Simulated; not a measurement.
# Be₂C: how the functional changes the phonons

Be₂C, cubic, space group Fm3̄m (No. 225). Each set was computed at the lattice constants that its functional gives at zero pressure. Both runs share their settings: phonons by linear response on a 4 × 4 × 4 mesh of wavevectors (a plane-wave cutoff of 420 eV and 12 × 12 × 12 k-points).

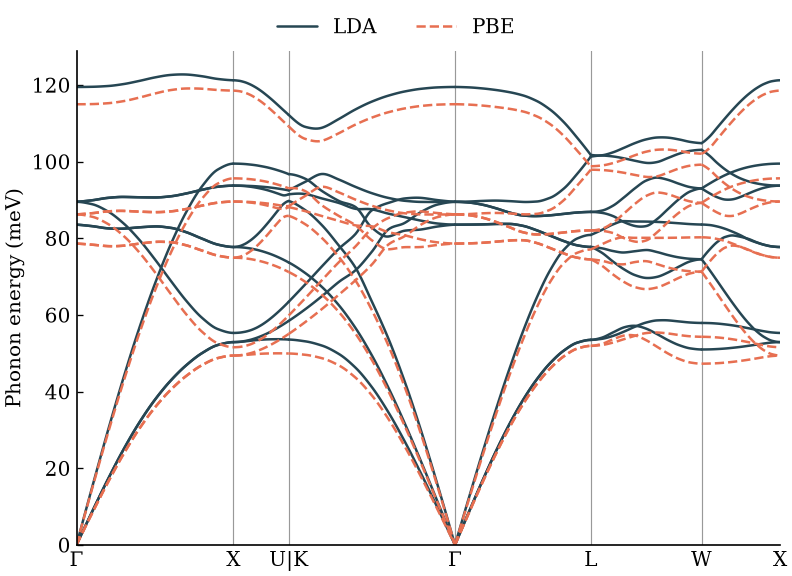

| functional | lattice constants | highest frequency on the path |
| --- | --- | --- |
| LDA | a = 4.268 Å | 122.7 meV |
| PBE | a = 4.328 Å | 119.1 meV |

LDA has the smaller cell and the higher top frequency, PBE the larger cell and the lower: 4.3 % more volume goes with a top frequency 3.0 % lower. At X the lowest branch lies at 52.9 meV (LDA) and 49.4 meV (PBE).

Measured cost of the runs behind these results (DFPT phonons, Be2C, 3 atoms, k-mesh 12×12×12, cutoff 420 eV, q-mesh 4×4×4), all on 4 threads of Arm Neoverse V1, shared host:

| level | wall time |
| --- | --- |
| LDA | 59 s |
| PBE | 61 s |
